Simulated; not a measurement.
# Co2Ge: a trial structure relaxed, part 2 of 2

Aim: relax Co2Ge from this start, structure listed in a database for this formula (P6_3/mmc, No. 194), and see where it ends.

DFT r2SCAN, scalar-relativistic, plane waves, PAW. Earlier steps stand in the parts before.

## (3) The relaxation

Contents of input.yaml:

```yaml
crystal:
  lattice:
    - [4.0052799007, 0.0, 0.0]
    - [-2.0026399504, 3.4686741433, 0.0]
    - [0.0, 0.0, 5.015049]
  atoms:
    - { symbol: Co, position: [0.66666667, 0.33333333, 0.25], spin: 0.79 }
    - { symbol: Co, position: [0.0, 0.0, 0.5], spin: 1.92 }
    - { symbol: Co, position: [0.0, 0.0, 0.0], spin: 1.92 }
    - { symbol: Co, position: [0.33333333, 0.66666667, 0.75], spin: 0.79 }
    - { symbol: Ge, position: [0.33333333, 0.66666667, 0.25] }
    - { symbol: Ge, position: [0.66666667, 0.33333333, 0.75] }
basis:
  ecutwfc: 500
kpoints:
  mp_grid: { grid: [12, 12, 8] }
hamiltonian:
  xc: r2scan
scf:
  occupations: { method: gaussian, width: 0.1 }
output:
  forces: true
  stress: true
  eigenvalues: true
  populations: true
magnetization:
  spin_polarized: true
relax:
  adjacent_minimum: "off"
  f_tol: 0.01
  max_steps: 80
  cell: { stress_tol: 0.05 }
```

On the command line:

```
dft run input.yaml --threads 4 --pin off --max-ram 10240MiB --backend cpu --events-out ev --progress --plain --runs-dir out
```

What it wrote:

```text
Warning: RAYON_NUM_THREADS=4 ignored (pool sized by the plan → 4); use --threads N
Engine: dft, x86_64-unknown-linux-gnu
Pseudopotentials: kind: paw
Pseudopotential: Co, paw, valence charge 17, recommended cutoff 500 eV (meta_gga), Co.paw
Pseudopotential: Ge, paw, valence charge 14, recommended cutoff 500 eV (meta_gga), Ge.paw
Functional definition: r2SCAN
  parameter k0 = 0.174
  parameter k1 = 0.065
  parameter a1 = 4.9479
  exchange = r2scan_x(k0 = k0, k1 = k1, a1 = a1)
  correlation = r2scan_c
Crystal: 6 atoms, lattice volume = 69.674 Å³
Basis set: ecut = 500 eV, 1813 PW (Γ), exchange–correlation on 120×120×160 points (64 copies of the dense FFT grid, shifted against one another)
Bands: 61, of which v1, the nominal top of the filled ones, is band 48 counted from 1 (47 counted from 0)
Symmetry: 24 space group operations
Space group: P63/mmc (ITA 194), of the structure as read, at distance tolerance 4.1e-5 Å
Magnetic group: BNS 194.263 (UNI 1493), of the structure as read, at distance tolerance 4.1e-5 Å
k-points: 95 of 1152
Non-local potential: Co, projectors of the file, l = 0: 3, l = 1: 2, l = 2: 3, l = 3: 1
Non-local potential: Ge, projectors of the file, l = 0: 2, l = 1: 2, l = 2: 3, l = 3: 1
PAW form: soft (Blöchl's): semilocal exchange-correlation on the pseudo side does not see the compensation charge
PAW frozen core: Co, regenerated for the run's functional (the file was generated under x = pbe(κ = 0.804, μ = 0.2195149727645171), c = pbe(β = 0.06672455060314922))
PAW frozen core: Ge, regenerated for the run's functional (the file was generated under x = pbe(κ = 0.804, μ = 0.2195149727645171), c = pbe(β = 0.06672455060314922))
PAW one-centre angular grid: Co, 590 points (default); XC on 160 Gauss nodes
PAW one-centre angular grid: Ge, 590 points (default); XC on 160 Gauss nodes
Initial density: superposition of atomic densities (chi_scale 0.1, normalization cell)
Starting moments: Σ|m| = 5.42 μB on 4 of 6 sites
Initial wavefunctions: pseudopotential atomic-orbital guess
Functional: x = r2scan, c = r2scan; τ floored in thin density (d = 2e-4 eV/Å³)
iter 1 solved again at ethr=1.47e-3 eV; its pass at ethr=3.10e-3 eV (dr2=1.41e0 eV) is discarded
SCF iter   1: F=—  HF=-29126.343653 eV  |F-HF|=—  |Δ(HF+E_count)|=         —  Δρ=5.44e-2 (↑1.91e-2 ↓5.44e-2)  dr2=1.87e0  dr2_τ=4.06e-2  dr2_m=3.35e-1  M=5.070 μB ∫|m|=5.612 μB  β_m=1.00  ethr=1.47e-3  ⟨swp⟩=3.0  Hψ=58451  notcnv=0
Mixer restart at iter 1: flushing history
preconditioner: auto → Kerker (q_TF=auto, 2.878 Å⁻¹)  [metal: Δε(μ)=0.005 eV  Ē_g=14.914 eV  σ=0.100 eV  W_gap=0.03  n_scr=22 (ndim 8)  ℏωp=35.6 eV  f_vac=0.000  D(μ)=9.48/eV (n_scr^D=156)]
spin=Collinear: Kerker preconditioning applied to the charge; magnetization (m = ρ↑ − ρ↓) channel mixes plain (no charge-response kernel on spin).
SCF iter   2: F=—  HF=-29126.544953 eV  |F-HF|=—  |Δ(HF+E_count)|=   2.01e-1  Δρ=1.83e-2 (↑1.83e-2 ↓1.52e-2)  dr2=6.37e-1  dr2_τ=1.13e-2  dr2_m=1.09e-2  M=4.994 μB ∫|m|=5.733 μB  β_m=1.00  ethr=1.47e-3  ⟨swp⟩=3.4  Hψ=20365  notcnv=0  defer=750  κ⁻¹=1.0e0(r=1)
SCF iter   3: F=—  HF=-29128.261583 eV  |F-HF|=—  |Δ(HF+E_count)|=    1.72e0  Δρ=1.55e-2 (↑1.55e-2 ↓1.54e-2)  dr2=6.37e-1  dr2_τ=1.80e-3  dr2_m=1.81e-3  M=4.956 μB ∫|m|=5.725 μB  β_m=1.00  ethr=6.64e-4  ⟨swp⟩=2.0  Hψ=14758  notcnv=0  defer=1023  κ⁻¹=8.1e-3(r=2)
SCF iter   4: F=—  HF=-29130.482379 eV  |F-HF|=—  |Δ(HF+E_count)|=    2.22e0  Δρ=1.30e-2 (↑1.16e-2 ↓1.30e-2)  dr2=4.98e-1  dr2_τ=8.62e-4  dr2_m=1.20e-3  M=4.872 μB ∫|m|=5.642 μB  β_m=1.00  ethr=6.64e-4  ⟨swp⟩=2.3  Hψ=16801  notcnv=0  defer=1025  κ⁻¹=5.4e-3(r=3)
SCF iter   5: F=—  HF=-29131.398676 eV  |F-HF|=—  |Δ(HF+E_count)|=   9.16e-1  Δρ=7.45e-3 (↑7.07e-3 ↓7.45e-3)  dr2=1.75e-1  dr2_τ=2.10e-3  dr2_m=3.47e-4  M=4.692 μB ∫|m|=5.439 μB  β_m=1.00  ethr=5.19e-4  ⟨swp⟩=3.0  Hψ=23245  notcnv=0  defer=1001  κ⁻¹=1.2e-3(r=4)
SCF iter   6: F=—  HF=-29131.412293 eV  |F-HF|=—  |Δ(HF+E_count)|=         —  Δρ=4.48e-3 (↑4.48e-3 ↓3.99e-3)  dr2=2.54e-2  dr2_τ=3.31e-4  dr2_m=1.08e-3  M=4.619 μB ∫|m|=5.332 μB  β_m=1.00  ethr=1.82e-4  ⟨swp⟩=2.1  Hψ=19784  notcnv=0  defer=1001
Mixer restart at iter 6: flushing history
SCF iter   7: F=—  HF=-29131.418745 eV  |F-HF|=—  |Δ(HF+E_count)|=   6.45e-3  Δρ=3.74e-3 (↑3.74e-3 ↓3.35e-3)  dr2=1.93e-2  dr2_τ=3.43e-4  dr2_m=1.27e-4  M=4.614 μB ∫|m|=5.323 μB  β_m=1.00  ethr=2.65e-5  ⟨swp⟩=1.0  Hψ=11590  notcnv=0  defer=1001  κ⁻¹=1.0e0(r=1)
SCF iter   8: F=—  HF=-29131.421986 eV  |F-HF|=—  |Δ(HF+E_count)|=   3.24e-3  Δρ=1.34e-3 (↑1.34e-3 ↓1.31e-3)  dr2=2.50e-3  dr2_τ=9.71e-5  dr2_m=1.76e-4  M=4.599 μB ∫|m|=5.300 μB  β_m=1.00  ethr=2.01e-5  ⟨swp⟩=2.1  Hψ=20426  notcnv=0  defer=1001  κ⁻¹=7.3e-2(r=2)
SCF iter   9: F=—  HF=-29131.422245 eV  |F-HF|=—  |Δ(HF+E_count)|=   2.59e-4  Δρ=1.08e-3 (↑6.54e-4 ↓1.08e-3)  dr2=1.05e-3  dr2_τ=2.39e-5  dr2_m=1.02e-4  M=4.589 μB ∫|m|=5.286 μB  β_m=1.00  ethr=2.60e-6  ⟨swp⟩=2.5  Hψ=20164  notcnv=0  defer=1001  κ⁻¹=1.7e-2(r=3)
SCF iter  10: F=—  HF=-29131.422998 eV  |F-HF|=—  |Δ(HF+E_count)|=   7.53e-4  Δρ=1.12e-3 (↑5.99e-4 ↓1.12e-3)  dr2=1.32e-3  dr2_τ=7.35e-6  dr2_m=7.08e-5  M=4.582 μB ∫|m|=5.274 μB  β_m=1.00  ethr=1.09e-6  ⟨swp⟩=2.0  Hψ=15029  notcnv=0  defer=1001  κ⁻¹=8.3e-3(r=4)
SCF iter  11: F=—  HF=-29131.423416 eV  |F-HF|=—  |Δ(HF+E_count)|=   4.18e-4  Δρ=7.94e-4 (↑3.89e-4 ↓7.94e-4)  dr2=8.68e-4  dr2_τ=1.63e-6  dr2_m=5.00e-5  M=4.581 μB ∫|m|=5.272 μB  β_m=1.00  ethr=1.09e-6  ⟨swp⟩=2.0  Hψ=20409  notcnv=0  defer=1001  κ⁻¹=9.8e-4(r=5)
SCF iter  12: F=—  HF=-29131.423489 eV  |F-HF|=—  |Δ(HF+E_count)|=   7.28e-5  Δρ=3.28e-4 (↑2.22e-4 ↓3.28e-4)  dr2=2.22e-4  dr2_τ=7.59e-7  dr2_m=4.57e-6  M=4.582 μB ∫|m|=5.270 μB  β_m=1.00  ethr=9.04e-7  ⟨swp⟩=1.6  Hψ=13150  notcnv=0  defer=1001  κ⁻¹=3.1e-4(r=6)
SCF iter  13: F=—  HF=-29131.423513 eV  |F-HF|=—  |Δ(HF+E_count)|=   2.40e-5  Δρ=2.22e-4 (↑1.65e-4 ↓2.22e-4)  dr2=4.56e-5  dr2_τ=7.21e-7  dr2_m=2.10e-6  M=4.585 μB ∫|m|=5.272 μB  β_m=1.00  ethr=2.31e-7  ⟨swp⟩=2.0  Hψ=18364  notcnv=0  defer=1001  κ⁻¹=1.5e-4(r=7)
SCF iter  14: F=—  HF=-29131.423575 eV  |F-HF|=—  |Δ(HF+E_count)|=   6.21e-5  Δρ=1.47e-4 (↑1.27e-4 ↓1.47e-4)  dr2=1.11e-5  dr2_τ=3.66e-7  dr2_m=1.21e-6  M=4.588 μB ∫|m|=5.274 μB  β_m=1.00  ethr=4.75e-8  ⟨swp⟩=2.0  Hψ=15882  notcnv=0  defer=1001  κ⁻¹=5.4e-5(r=8)
SCF iter  15: F=—  HF=-29131.423619 eV  |F-HF|=—  |Δ(HF+E_count)|=   4.45e-5  Δρ=1.11e-4 (↑9.57e-5 ↓1.11e-4)  dr2=4.24e-6  dr2_τ=1.09e-7  dr2_m=2.00e-6  M=4.593 μB ∫|m|=5.278 μB  β_m=1.00  ethr=1.16e-8  ⟨swp⟩=2.0  Hψ=20880  notcnv=0  defer=1001  κ⁻¹=1.3e-5(r=8)
SCF iter  16: F=—  HF=-29131.423644 eV  |F-HF|=—  |Δ(HF+E_count)|=   2.43e-5  Δρ=9.95e-5 (↑8.00e-5 ↓9.95e-5)  dr2=4.22e-6  dr2_τ=8.74e-8  dr2_m=1.26e-6  M=4.600 μB ∫|m|=5.283 μB  β_m=1.00  ethr=4.42e-9  ⟨swp⟩=2.0  Hψ=20866  notcnv=0  defer=1001  κ⁻¹=8.0e-5(r=8)
SCF iter  17: F=—  HF=-29131.423662 eV  |F-HF|=—  |Δ(HF+E_count)|=   1.85e-5  Δρ=9.95e-5 (↑6.80e-5 ↓9.95e-5)  dr2=3.98e-6  dr2_τ=7.86e-8  dr2_m=1.23e-6  M=4.605 μB ∫|m|=5.288 μB  β_m=1.00  ethr=4.40e-9  ⟨swp⟩=2.0  Hψ=17850  notcnv=0  defer=1001  κ⁻¹=1.1e-4(r=8)
SCF iter  18: F=—  HF=-29131.423647 eV  |F-HF|=—  |Δ(HF+E_count)|=   1.50e-5  Δρ=1.01e-4 (↑7.09e-5 ↓1.01e-4)  dr2=3.72e-6  dr2_τ=9.42e-8  dr2_m=1.15e-6  M=4.600 μB ∫|m|=5.284 μB  β_m=1.00  ethr=4.14e-9  ⟨swp⟩=2.0  Hψ=17733  notcnv=0  defer=1001  κ⁻¹=2.8e-5(r=8)
SCF iter  19: F=—  HF=-29131.423692 eV  |F-HF|=—  |Δ(HF+E_count)|=   4.50e-5  Δρ=7.83e-5 (↑5.89e-5 ↓7.83e-5)  dr2=1.87e-6  dr2_τ=4.12e-8  dr2_m=1.12e-6  M=4.615 μB ∫|m|=5.297 μB  β_m=1.00  ethr=3.87e-9  ⟨swp⟩=2.0  Hψ=20721  notcnv=0  defer=1001  κ⁻¹=1.2e-5(r=8)
SCF iter  20: F=—  HF=-29131.423728 eV  |F-HF|=—  |Δ(HF+E_count)|=   3.61e-5  Δρ=5.73e-5 (↑3.56e-5 ↓5.73e-5)  dr2=1.02e-6  dr2_τ=2.28e-8  dr2_m=3.78e-7  M=4.632 μB ∫|m|=5.313 μB  β_m=1.00  ethr=1.95e-9  ⟨swp⟩=3.0  Hψ=23810  notcnv=0  defer=1001  κ⁻¹=1.5e-4(r=8)
SCF iter  21: F=—  HF=-29131.423733 eV  |F-HF|=—  |Δ(HF+E_count)|=   5.04e-6  Δρ=4.87e-5 (↑3.23e-5 ↓4.87e-5)  dr2=6.34e-7  dr2_τ=1.27e-8  dr2_m=3.98e-7  M=4.635 μB ∫|m|=5.316 μB  β_m=1.00  ethr=1.06e-9  ⟨swp⟩=2.0  Hψ=20826  notcnv=0  defer=1001  κ⁻¹=1.6e-4(r=8)
SCF iter  22: F=—  HF=-29131.423740 eV  |F-HF|=—  |Δ(HF+E_count)|=   6.64e-6  Δρ=3.23e-5 (↑2.45e-5 ↓3.23e-5)  dr2=3.55e-7  dr2_τ=7.38e-9  dr2_m=1.26e-7  M=4.640 μB ∫|m|=5.321 μB  β_m=1.00  ethr=6.61e-10  ⟨swp⟩=2.0  Hψ=20891  notcnv=0  defer=1001  κ⁻¹=1.0e-3(r=8)
SCF iter  23: F=—  HF=-29131.423746 eV  |F-HF|=—  |Δ(HF+E_count)|=   5.91e-6  Δρ=1.79e-5 (↑1.37e-5 ↓1.79e-5)  dr2=8.88e-8  dr2_τ=2.44e-9  dr2_m=8.21e-8  M=4.648 μB ∫|m|=5.328 μB  β_m=1.00  ethr=3.70e-10  ⟨swp⟩=3.0  Hψ=23513  notcnv=0  defer=1001  κ⁻¹=2.0e-3(r=8)
SCF iter  24: F=—  HF=-29131.423748 eV  |F-HF|=—  |Δ(HF+E_count)|=   1.99e-6  Δρ=6.33e-6 (↑6.33e-6 ↓4.34e-6)  dr2=3.49e-8  dr2_τ=4.35e-10  dr2_m=4.05e-9  M=4.653 μB ∫|m|=5.333 μB  β_m=1.00  ethr=9.25e-11  ⟨swp⟩=3.0  Hψ=26272  notcnv=0  defer=1001  κ⁻¹=8.7e-4(r=8)
SCF iter  25: F=—  HF=-29131.423748 eV  |F-HF|=—  |Δ(HF+E_count)|=   3.02e-7  Δρ=1.01e-5 (↑7.38e-6 ↓1.01e-5)  dr2=4.54e-8  dr2_τ=5.96e-10  dr2_m=3.44e-8  M=4.653 μB ∫|m|=5.333 μB  β_m=1.00  ethr=3.64e-11  ⟨swp⟩=2.0  Hψ=20925  notcnv=0  defer=1001  κ⁻¹=6.5e-4(r=8)
SCF iter  26: F=-29131.423748 eV  HF=-29131.423748 eV  |F-HF|=2.40e-9  |Δ(HF+E_count)|=   3.06e-7  Δρ=4.29e-6 (↑2.96e-6 ↓4.29e-6)  dr2=1.70e-8  dr2_τ=1.93e-10  dr2_m=4.00e-9  M=4.655 μB ∫|m|=5.334 μB  ethr=3.64e-11  ⟨swp⟩=7.8  Hψ=53491  notcnv=0
SCF 1 converged in 26 iterations: F = -29131.423748 eV  dr2 = 1.70e-8
relax step   1: F+E_penalty+E_count = -29131.42374841 eV  Δ(F+E_penalty+E_count) = +0.000e0 eV  max|allowed force component| = 9.252e-17 eV/Å  Δτ_max = 0.0000 Å  P = +0.223 GPa  Ω = 69.674 Å³  (26 SCF iters, dr2 threshold 1.00e-7 eV, accepted)
[... 23 lines left out ...]
relax step   2: F+E_penalty+E_count = -29131.43815675 eV  Δ(F+E_penalty+E_count) = -1.441e-2 eV  max|allowed force component| = 1.295e-16 eV/Å  Δτ_max = 0.0000 Å  P = -0.052 GPa  Ω = 69.638 Å³  energy of the carried Pulay correction = +2.612e-5 eV  (14 SCF iters, dr2 threshold 6.00e-7 eV, accepted)
[... 27 lines left out ...]
relax step   3: F+E_penalty+E_count = -29131.44721120 eV  Δ(F+E_penalty+E_count) = -9.054e-3 eV  max|allowed force component| = 1.006e-16 eV/Å  Δτ_max = 0.0000 Å  P = +0.300 GPa  Ω = 69.133 Å³  energy of the carried Pulay correction = +4.305e-4 eV  (20 SCF iters, dr2 threshold 6.00e-7 eV, accepted)
[... 35 lines left out ...]
relax step   4: F+E_penalty+E_count = -29131.44794925 eV  Δ(F+E_penalty+E_count) = -7.380e-4 eV  max|allowed force component| = 7.479e-17 eV/Å  Δτ_max = 0.0000 Å  P = +0.082 GPa  Ω = 69.366 Å³  energy of the carried Pulay correction = +2.413e-4 eV  (27 SCF iters, dr2 threshold 6.00e-7 eV, accepted)
[... 24 lines left out ...]
relax step   5: F+E_penalty+E_count = -29131.44791190 eV  Δ(F+E_penalty+E_count) = +3.735e-5 eV  max|allowed force component| = 1.164e-16 eV/Å  Δτ_max = 0.0000 Å  P = -0.013 GPa  Ω = 69.428 Å³  energy of the carried Pulay correction = +1.910e-4 eV  (18 SCF iters, dr2 threshold 2.08e-8 eV, accepted)
[... 28 lines left out ...]
relax step   6: F+E_penalty+E_count = -29131.44781548 eV  Δ(F+E_penalty+E_count) = +9.642e-5 eV  max|allowed force component| = 7.479e-17 eV/Å  Δτ_max = 0.0000 Å  P = -0.016 GPa  Ω = 69.428 Å³  stress off target by 4.31e-2 GPa  SCF on the basis re-selected at this cell (its energy is not comparable with the rows above)  (22 SCF iters)
basis re-selected at this cell: Δ(F+E_penalty+E_count) = +9.642e-5 eV, ΔP = -0.003 GPa vs the last step (what re-selecting the basis moved, of the pressure what is left beyond the Pulay correction that the steps carried, after the strain that the cell walked since its last selection, with what the two solves' SCF thresholds leave and, on support functions, any second-order correction that the steps lacked; it is no measure of the basis error at this ecutwfc). The dense FFT grid was sized anew with the basis: this SCF ran on 30×30×36 points, the steps before it on 30×30×40, so part of this shift can come from that change (see relax.cell in the input reference). This SCF's stress stands 4.31e-2 GPa from its target on what of the cell is left free (relax.cell.stress_tol is 5.00e-2 GPa) and its largest allowed force component is 7.48e-17 eV/Å (relax.f_tol is 1.00e-2 eV/Å): within both
SCF converged after 22 iterations
Stability not checked: this state was not tested for a lower state beside it, because the mixer in use, unlike msr1, does not test its closes by its own steps (another_mixer; see scf.mixing.algorithm and scf.lower_state_search)
Magnetization: 4.4814 μB (50.2407 up, 45.7593 down)
Absolute magnetization: 5.1762 μB (∫|ρ↑−ρ↓|, with the PAW one-centre terms)
Spin contamination: 0.2053 ħ² per cell (⟨S²⟩ above its minimum at these occupations)
Per-site moments (μB) at R_I (Å): [(0.6604435118536464, 0.9613228339054564), (1.7339950923468808, 1.0148119010228762), (1.7339950923468814, 1.0148119010228762), (0.6604435118536458, 0.9613228339054564), (-0.017657603373675078, 0.9613228339054564), (-0.017657603373674568, 0.9613228339054564)]
Free energy (F): -29131.447815 eV
Harris-Foulkes:  -29131.447815 eV  (|F-HF|=3.64e-12)
Internal energy: -29131.405305 eV  (E = F + TS)
E sigma→0 (E₀):  -29131.426560 eV
Entropy (-TS):   -0.042510 eV (-7.085 meV/atom)
Fermi energy:    18.238159 eV
--- Per-component energies (eV) ---
  E_band       = -1148.999499
  E_kinetic    = 2047.952394
  E_local      = -15320.184349  (includes V_loc(G=0)·N_el)
  E_nonlocal   = 2690.998655
  E_hartree    = 6567.955598
  E_xc         = -769.845271
  E_vxc        = -1057.843718  (∫ρ·V_xc dr)
  E_paw        = -10181.259828  (= ΣΔE_a)
  E_vpaw       = -2712.561209  (= ΣTr[D̂ρ^β])
  E_aug_tail   = 0.000161  (compensation charges beyond the density's cutoff)
  E_vtau       = 66.727226  (kinetic-family band-sum trace: ∫τ·v_τ [+ j·A + Jᵃ·Aᵃ] dr)
  E_ewald      = -14163.670309
  E_core_change = -3.352356  (= ΣΔE_core)
  E_smearing   = -0.042510  (= −TS)
  E_closure    = 0.000000  (closes the sum)
  Σ components = -29131.447815   (vs F -29131.447815, Δ=0.00e0)
--- Forces (eV/Å), atoms counted from 1 ---
  atom   1  Co     0.00000000    -0.00000000    -0.00000000
  atom   2  Co    -0.00000000    -0.00000000     0.00000000
  atom   3  Co    -0.00000000     0.00000000    -0.00000000
  atom   4  Co    -0.00000000     0.00000000     0.00000000
  atom   5  Ge     0.00000000     0.00000000    -0.00000000
  atom   6  Ge    -0.00000000     0.00000000     0.00000000
  max |Σ_I F_I| component: 4.63e-18 eV/Å
--- Stress (GPa, compression-positive) ---
       -0.002657      -0.000000       0.000000
       -0.000000      -0.002657      -0.000000
        0.000000      -0.000000      -0.043125
  P = ⅓ Tr σ = -0.0161 GPa (-0.161 kbar)
--- Band table (eV; the first three rows and the last of 190) ---
  k-point 0 ↑: bands = ["-82.0014", "-81.9810", "-80.4421", "-80.4416", "-44.1234", "-43.9365", "-43.7282", "-43.7282", "-43.7074", "-43.7074", "-42.3973", "-42.3890", "-42.2916", "-42.2916", "-42.2869", "-42.2869", "-7.1657", "-7.1551", "-7.1339", "-7.1339", "-7.0976", "-7.0976", "-7.0969", "-7.0969", "-7.0953", "-7.0953", "4.7819", "9.1938", "11.7190", "12.6088", "12.6088", "13.6449", "14.1451", "14.1451", "14.2350", "14.2350", "14.5032", "14.5032", "15.6320", "15.6320", "16.2995", "16.2995", "16.4940", "16.4940", "16.6665", "17.0214", "17.0214", "17.5180", "17.7788", "20.7047", "20.8321", "20.8321", "21.3753", "21.3753", "21.4610", "22.7596", "23.1741", "23.1741", "27.3432", "27.3432", "28.1735"]
[... 3 lines left out ...]
--- Relaxed structure (5 steps of the walk, 5 accepted, 1 SCFs on fresh bases) ---
  F+E_penalty+E_count = -29131.44781548 eV   max|allowed force component| = 7.479e-17 eV/Å   (the final SCF, on the basis selected at the relaxed cell)
  cell:  # Å, volume = 69.4279 Å³
    - [4.036509068606904, 2.9092435802368868e-11, -3.593045872524085e-34]
    - [-2.018254534328647, 3.4957193960052964, 3.9949847315887546e-34]
    - [-9.388981269967927e-34, 3.1785613674370583e-34, 4.920300126171521]
  atoms:
    - { symbol: Co, position: [0.6666666666666666, 0.3333333333333333, 0.25] }
    - { symbol: Co, position: [-3.847834677481589e-35, 1.4941224713929579e-36, 0.5] }
    - { symbol: Co, position: [-4.540872810869236e-35, 1.783307465851804e-36, 2.8802260123289464e-35] }
    - { symbol: Co, position: [0.33333333333333337, 0.6666666666666667, 0.75] }
    - { symbol: Ge, position: [0.33333333333333337, 0.6666666666666667, 0.25] }
    - { symbol: Ge, position: [0.6666666666666666, 0.3333333333333333, 0.75] }
--- Löwdin populations: 6 sites ---
  site symbol       q [e]    m [muB]
     0     Co     16.6415     0.6502
     1     Co     16.4227     1.6985
     2     Co     16.4227     1.6985
     3     Co     16.6415     0.6502
     4     Ge     14.5830    -0.0392
     5     Ge     14.5830    -0.0392
  spilling = 0.007350 (of n_electrons = 96.000000)
```

It took 2.6 min on 4 threads of Intel Xeon 6975P-C (Granite Rapids), shared host; peak memory 1.2 GiB.

Step by step:

| step | E - E(step 1) (eV/cell) | largest force component (eV/Å) | pressure (GPa) | volume (Å³) |
| --- | --- | --- | --- | --- |
| 1 | 0.0000 | 0.0000 | 0.22 | 69.67 |
| 2 | -0.0144 | 0.0000 | -0.05 | 69.64 |
| 3 | -0.0235 | 0.0000 | 0.30 | 69.13 |
| 4 | -0.0242 | 0.0000 | 0.08 | 69.37 |
| 5 | -0.0242 | 0.0000 | -0.01 | 69.43 |
| 6 | -0.0241 | 0.0000 | -0.02 | 69.43 |

Step 1 is the start. Step 6 repeats the geometry before it on a plane-wave basis chosen anew for that cell, so its energy need not be comparable with the rows above.

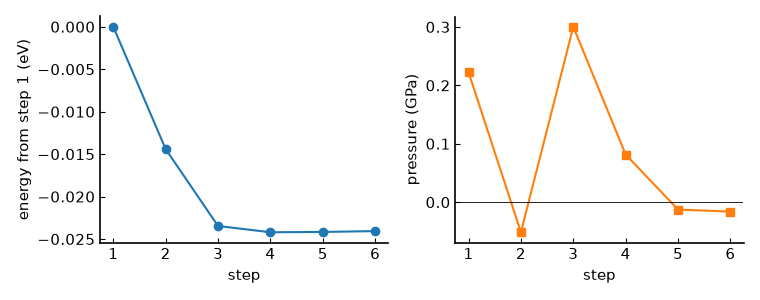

Energy and pressure along the relaxation.

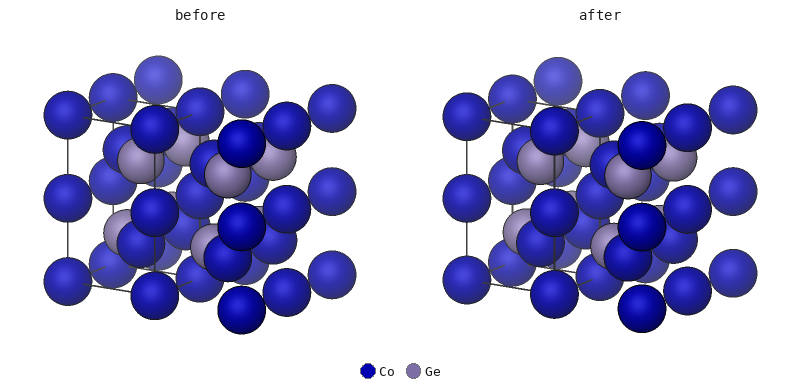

The structure before (left) and after (right) the relaxation, drawn at the same scale.

|  | before | after | change |
| --- | --- | --- | --- |
| a (Å) | 4.005 | 4.037 | +0.8 % |
| b (Å) | 4.005 | 4.037 | +0.8 % |
| c (Å) | 5.015 | 4.920 | -1.9 % |
| volume (Å³/atom) | 11.61 | 11.57 | -0.4 % |
| shortest distance (Å) | 2.312 | 2.330 | +0.8 % |
| space group (0.01 Å) | P6_3/mmc | P6_3/mmc | same |

Forces and stress were held to the start's 24 operations: a distortion of lower symmetry was not tested.

Site by site:

```
atom  moment in the atom's sphere (μB)  Löwdin electrons
 Co1                              0.66             16.64
 Co2                              1.73             16.42
 Co3                              1.73             16.42
 Co4                              0.66             16.64
 Ge5                             -0.02             14.58
 Ge6                             -0.02             14.58
```

The Löwdin counts miss 0.71 of the 96 electrons, which the atomic orbitals do not span, so they are no charges.

## (4) Results

What follows sums up all 2 parts. Changes of volume or cell count from the first structure of part 1.

Formation energies count from the elements, computed with the same settings in runs not shown here.

| quantity | value |
| --- | --- |
| cell | a = 4.037 Å, b = 4.037 Å, c = 4.920 Å, α = 90.00°, β = 90.00°, γ = 120.00° |
| space group | P6_3/mmc (No. 194) |
| volume | 11.57 Å³/atom |
| gap on the mesh | none (metal) |
| formation energy from the elements | +0.082 eV/atom |
| largest moment | 1.73 μB |

**Reading.** The space group stayed P6_3/mmc, and from the first guess the volume went from 11.61 to 11.57 Å³/atom. The formation energy of +0.08 eV/atom is positive, so the elements lie lower than this structure; another structure of the compound can lie lower. The magnetic state reached may not be the lowest one.
